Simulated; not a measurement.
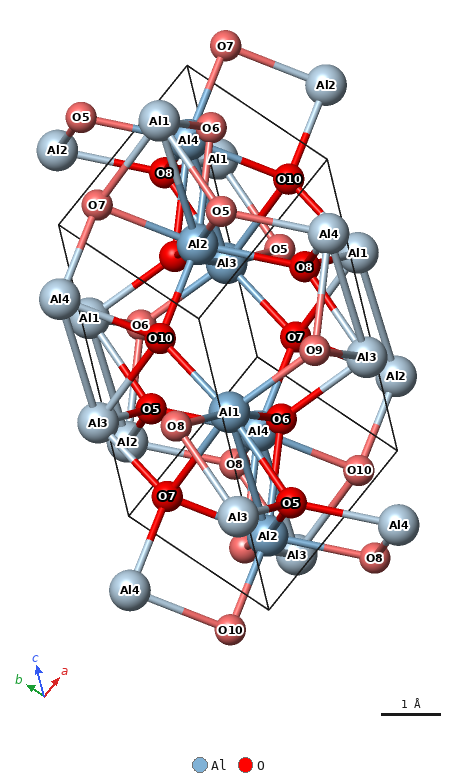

Figure 1. The input geometry (ball-and-stick view of the reduced cell, seen at an oblique angle; neighbours outside the cell are drawn fainter; atoms are numbered from 1 in the order of the input).

Single-point calculation, with input and output: Al2O3

- system: Al2O3 (10 atoms in the cell)
- method: DFT LDA, scalar-relativistic, plane waves, PAW, PAW set soft_1, no spin polarisation

The structure derives from an entry of the Crystallography Open Database. Figures and captions count atoms from 1; the log counts them from 0 in places.

What the program printed:
```
Warning: [file] the record states the generating functional pbe (its physics header spells it `PBE`), which answers neither for hamiltonian.xc's functional nor for the lda family's — results may be inconsistent (PPs are generated against a specific XC)
Warning: [file] the record states the generating functional pbe (its physics header spells it `PBE`), which answers neither for hamiltonian.xc's functional nor for the lda family's — results may be inconsistent (PPs are generated against a specific XC)
Engine: dft, aarch64-unknown-linux-gnu
Pseudopotentials: kind: paw
Pseudopotential: Al, paw, valence charge 3, recommended cutoff 420 eV (normal), [file]
Pseudopotential: O, paw, valence charge 6, recommended cutoff 420 eV (normal), [file]
Functional definition: SPW92
  exchange = slater_x
  correlation = pw_c
Crystal: 10 atoms, lattice volume = 83.209 Å³
Basis set: ecut = 520 eV, 2259 PW (Γ)
Bands: 34, of which v1, the nominal top of the filled ones, is band 24 counted from 1 (23 counted from 0)
Symmetry: 2 space group operations
Space group: P-1 (ITA 2), of the structure as read, at distance tolerance 4.4e-5 Å
k-points: 112 of 216
Non-local potential: Al, projectors of the file, l = 0: 2, l = 1: 2, l = 2: 1
Non-local potential: O, projectors of the file, l = 0: 2, l = 1: 2, l = 2: 1
PAW form: soft (Blöchl's): semilocal exchange-correlation on the pseudo side does not see the compensation charge
PAW frozen core: Al, regenerated for the run's functional, and the local potential with it (the file was generated under x = pbe(κ = 0.804, μ = 0.2195149727645171), c = pbe(β = 0.06672455060314922))
PAW frozen core: O, regenerated for the run's functional, and the local potential with it (the file was generated under x = pbe(κ = 0.804, μ = 0.2195149727645171), c = pbe(β = 0.06672455060314922))
PAW one-centre angular grid: Al, 110 points (default); XC on 64 Gauss nodes
PAW one-centre angular grid: O, 110 points (default); XC on 64 Gauss nodes
Initial density: superposition of atomic densities (chi_scale 0.1, normalization cell, long waves kept (reshape's long-wave potential 0.00 eV rms))
Initial wavefunctions: pseudopotential atomic-orbital guess
Functional: x = slater, c = lda
SCF iter   1: F=—  HF=-5403.185022 eV  |F-HF|=—  |Δ(HF+E_count)|=         —  Δρ=1.23e-1  dr2=1.16e1  ethr=3.10e-3  ⟨swp⟩=7.4  Hψ=19540  notcnv=0  defer=26
preconditioner: auto → Resta (q_TF=auto, 2.489 Å⁻¹)  ε∞=3.3  [insulator: Δε(μ)=7.233 eV  Ē_g=18.487 eV  σ=0.050 eV  W_gap=1.00  n_scr=20 (ndim 8)  ℏωp=28.2 eV  f_vac=0.000  D(μ)=0.00/eV (n_scr^D=0)  ε∞_Penn≈3.3]
SCF iter   2: F=—  HF=-5399.765707 eV  |F-HF|=—  |Δ(HF+E_count)|=    3.42e0  Δρ=4.14e-2  dr2=7.12e-1  ethr=3.10e-3  ⟨swp⟩=3.0  Hψ=8642  notcnv=0  defer=398
SCF iter   3: F=—  HF=-5399.546290 eV  |F-HF|=—  |Δ(HF+E_count)|=   2.19e-1  Δρ=2.02e-2  dr2=1.96e-1  ethr=1.48e-3  ⟨swp⟩=2.0  Hψ=4063  notcnv=0  defer=398
SCF iter   4: F=—  HF=-5399.482220 eV  |F-HF|=—  |Δ(HF+E_count)|=   6.41e-2  Δρ=1.37e-3  dr2=8.01e-4  ethr=4.09e-4  ⟨swp⟩=3.0  Hψ=6112  notcnv=0  defer=398
SCF iter   5: F=—  HF=-5399.482319 eV  |F-HF|=—  |Δ(HF+E_count)|=   9.96e-5  Δρ=4.60e-4  dr2=1.26e-4  ethr=1.67e-6  ⟨swp⟩=2.3  Hψ=5917  notcnv=0  defer=398
SCF iter   6: F=—  HF=-5399.482298 eV  |F-HF|=—  |Δ(HF+E_count)|=   2.09e-5  Δρ=2.17e-4  dr2=2.75e-5  ethr=2.63e-7  ⟨swp⟩=2.0  Hψ=5869  notcnv=0  defer=398
SCF iter   7: F=—  HF=-5399.482292 eV  |F-HF|=—  |Δ(HF+E_count)|=   6.50e-6  Δρ=7.04e-5  dr2=3.15e-6  ethr=5.72e-8  ⟨swp⟩=2.7  Hψ=5882  notcnv=0  defer=398
SCF iter   8: F=—  HF=-5399.482291 eV  |F-HF|=—  |Δ(HF+E_count)|=   4.94e-7  Δρ=1.59e-5  dr2=1.57e-7  ethr=6.56e-9  ⟨swp⟩=2.6  Hψ=5423  notcnv=0  defer=398
SCF iter   9: F=-5399.482291 eV  HF=-5399.482291 eV  |F-HF|=9.53e-10  |Δ(HF+E_count)|=   2.61e-8  Δρ=1.72e-6  dr2=1.80e-9  ethr=2.08e-10  ⟨swp⟩=16.6  Hψ=26827  notcnv=0
SCF 1 converged in 9 iterations: F = -5399.482291 eV  dr2 = 1.80e-9
  greatest PAW one-centre occupation: 0.853 electrons in one spin orbital (limit 2), on the O atom at site 9 (counted from 0), in its partial waves of l = 0
```

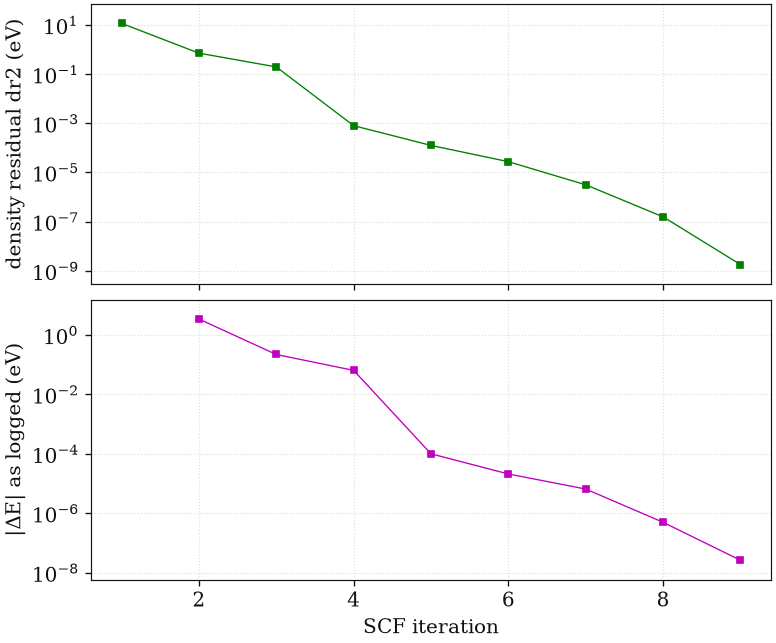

Figure 2. Convergence of the self-consistent field: density residual dr2 and size of the energy change against the SCF iteration. The residual falls at every step.

```
SCF converged after 9 iterations
Free energy (F): -5399.482291 eV
Harris-Foulkes:  -5399.482291 eV  (|F-HF|=9.53e-10)
Internal energy: -5399.482291 eV  (E = F + TS)
E sigma→0 (E₀):  -5399.482291 eV
Fermi energy:    10.940624 eV
--- Per-component energies (eV) ---
  E_band       = 60.273134
  E_kinetic    = 1137.553264
  E_local      = -1943.520045  (includes V_loc(G=0)·N_el)
  E_nonlocal   = 368.109850
  E_hartree    = 731.943956
  E_xc         = -584.415131
  E_vxc        = -677.282819  (∫ρ·V_xc dr)
  E_paw        = -2696.918824  (= ΣΔE_a)
  E_vpaw       = -288.475852  (= ΣTr[D̂ρ^β])
  E_aug_tail   = 0.001302  (compensation charges beyond the density's cutoff)
  E_ewald      = -2413.041058
  E_core_change = 0.804395  (= ΣΔE_core)
  E_smearing   = -0.000000  (= −TS)
  E_closure    = -0.000000  (closes the sum)
  Σ components = -5399.482291   (vs F -5399.482291, Δ=0.00e0)
--- Forces (eV/Å), atoms counted from 1 ---
  atom   1  Al     0.02024313    -0.21135617     0.87401392
  atom   2  Al     0.01868598     0.21010901    -0.87412734
  atom   3  Al    -0.02024313     0.21135617    -0.87401392
  atom   4  Al    -0.01868598    -0.21010901     0.87412734
  atom   5  O     -0.16039891     0.00220525     0.00307137
  atom   6  O      0.59840532     0.50123298    -0.96658568
  atom   7  O      0.59770224    -0.49823656     0.96361370
  atom   8  O      0.16039891    -0.00220525    -0.00307137
  atom   9  O     -0.59840532    -0.50123298     0.96658568
  atom  10  O     -0.59770224     0.49823656    -0.96361370
  max |Σ_I F_I| component: 1.11e-16 eV/Å
--- Stress (GPa, compression-positive) ---
       -4.041741       0.002548       0.005614
        0.002548       2.795025      -0.150157
        0.005614      -0.150158       3.371179
  P = ⅓ Tr σ = 0.7082 GPa (7.082 kbar)
--- Band table (eV; the first three rows and the last of 112) ---
  k-point 0: bands = ["-11.5651", "-9.0470", "-8.8337", "-8.6532", "-8.4430", "-8.4003", "0.5621", "1.5186", "1.8968", "1.8998", "2.9174", "3.0102", "3.3152", "4.1591", "4.7053", "5.9985", "6.0359", "6.1969", "6.5714", "6.8685", "7.3816", "7.4427", "7.4455", "7.8751", "14.0062", "16.7128", "18.2394", "18.5426", "19.3967", "19.5978", "19.9138", "20.0491", "20.1677", "21.1740"]
  k-point 1: bands = ["-11.4134", "-9.1509", "-8.8598", "-8.7326", "-8.5183", "-8.4058", "0.6988", "1.2964", "1.7334", "2.5025", "2.5451", "2.9609", "4.1514", "4.6205", "4.9310", "5.6502", "5.9056", "6.1796", "6.2911", "6.8379", "6.9228", "7.2514", "7.4407", "7.7506", "14.6113", "17.2313", "17.8829", "18.4055", "19.1706", "19.3964", "19.8438", "20.1688", "20.4770", "20.7457"]
  k-point 2: bands = ["-10.9807", "-9.6445", "-8.8812", "-8.7118", "-8.6771", "-8.4603", "0.9036", "1.3631", "1.5426", "2.3627", "3.3284", "3.6036", "4.4021", "4.9951", "5.2677", "5.6193", "5.6514", "5.6904", "6.0688", "6.2630", "6.7497", "6.9465", "7.3819", "7.5519", "15.8780", "17.5053", "17.7818", "18.2241", "18.5597", "19.4428", "19.5819", "19.7673", "20.2221", "20.6497"]
  k-point 111: bands = ["-10.5106", "-10.5106", "-8.6817", "-8.6815", "-8.5143", "-8.5142", "1.8220", "1.8220", "2.8299", "2.8302", "3.1546", "3.1554", "3.5549", "3.5553", "5.2218", "5.2220", "5.4178", "5.4180", "5.7590", "5.7591", "7.1624", "7.1624", "7.3368", "7.3369", "16.3685", "16.3685", "18.5859", "18.5868", "19.5875", "19.5902", "20.3376", "20.3399", "20.4309", "20.4327"]
```

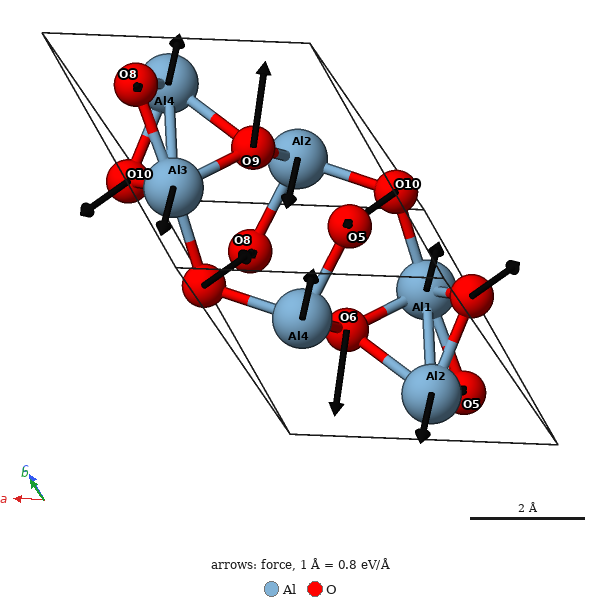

Figure 3. Forces on the atoms as black arrows (ball-and-stick view of the reduced cell, seen at an oblique angle; atoms are numbered from 1 in the order of the input). The largest act on O6, O7, O9, O10 (1.24 eV/Å); all 4 Al atoms (0.90 eV/Å). The geometry is not a stationary point of this energy.

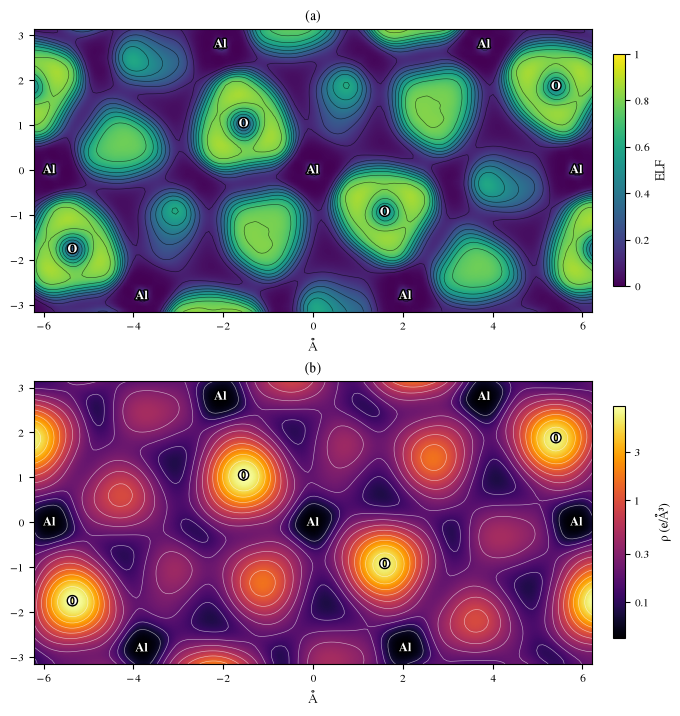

Figure 4. (a) ELF; (b) valence pseudo-density on the (111) plane of the conventional cell. Atoms in the plane: Al and O. Al–O (1.85 Å): ρ is about 0.66 e/Å³ halfway; the ELF is about 0.80 at the midpoint. Al–O (1.93 Å): ρ is about 0.56 e/Å³ halfway; the ELF is about 0.75 at the midpoint. Away from the nuclei the density in this plane falls to 0.08 e/Å³ at its lowest. Core electrons are frozen (PAW), so the fields are smoothed inside the atomic spheres.

The run was set up as follows.

Input file:
```yaml
crystal:
  lattice:
    - [2.3644468718, 1.3651140379, 4.2965541833]
    - [-2.3644468718, 1.3651140379, 4.2965541833]
    - [0.0, -2.7302280758, 4.2965541833]
  atoms:
    - { symbol: Al, position: [0.85107902, 0.8497768825, 0.8461538504] }
    - { symbol: Al, position: [0.6502360036, 0.6489115279, 0.6538427156] }
    - { symbol: Al, position: [0.14892098, 0.1502231175, 0.1538461496] }
    - { symbol: Al, position: [0.3497639964, 0.3510884721, 0.3461572844] }
    - { symbol: O, position: [0.0565361991, 0.4433541516, 0.7500409975] }
    - { symbol: O, position: [0.7343003321, 0.0790656939, 0.4629235958] }
    - { symbol: O, position: [0.4209852557, 0.7656586703, 0.0371351039] }
    - { symbol: O, position: [0.9434638009, 0.5566458484, 0.2499590025] }
    - { symbol: O, position: [0.2656996679, 0.9209343061, 0.5370764042] }
    - { symbol: O, position: [0.5790147443, 0.2343413297, 0.9628648961] }
basis:
  ecutwfc: 520.0
kpoints:
  mp_grid: { grid: [6, 6, 6] }
hamiltonian:
  xc: lda
  pseudopotentials: { kind: paw, paw: { folder: soft_1 } }
scf:
  occupations: { method: gaussian, width: 0.05 }
output:
  forces: true
  stress: true
  eigenvalues: true
  write_density: true
  write_potential: true
  elf: true
  volumetric_format: npy
```

Command:
```bash
dft run input.yaml --threads 4 --pin off --max-ram 8192MiB --backend cpu --events-out ev --progress --plain --runs-dir out
```

Summary:

| quantity | value |
| --- | --- |
| outcome | converged |
| space group (tolerance 0.01 Å) | C2/c (15) |
| electrons treated | 48 |
| free energy | −5399.4823 eV |
| Fermi energy | 10.941 eV |
| gap on the k-point mesh | 6.13 eV |
| pressure | 0.71 GPa |
| largest force (length of the vector) | 1.242 eV/Å |
| hardware | 4 threads of Arm Neoverse V1, 24 GiB of memory available, shared host |
| wall time | 9.3 s (CPU time 36 s) |
| peak memory | 0.6 GiB |

Warnings of the run: the PAW datasets were made with another functional.
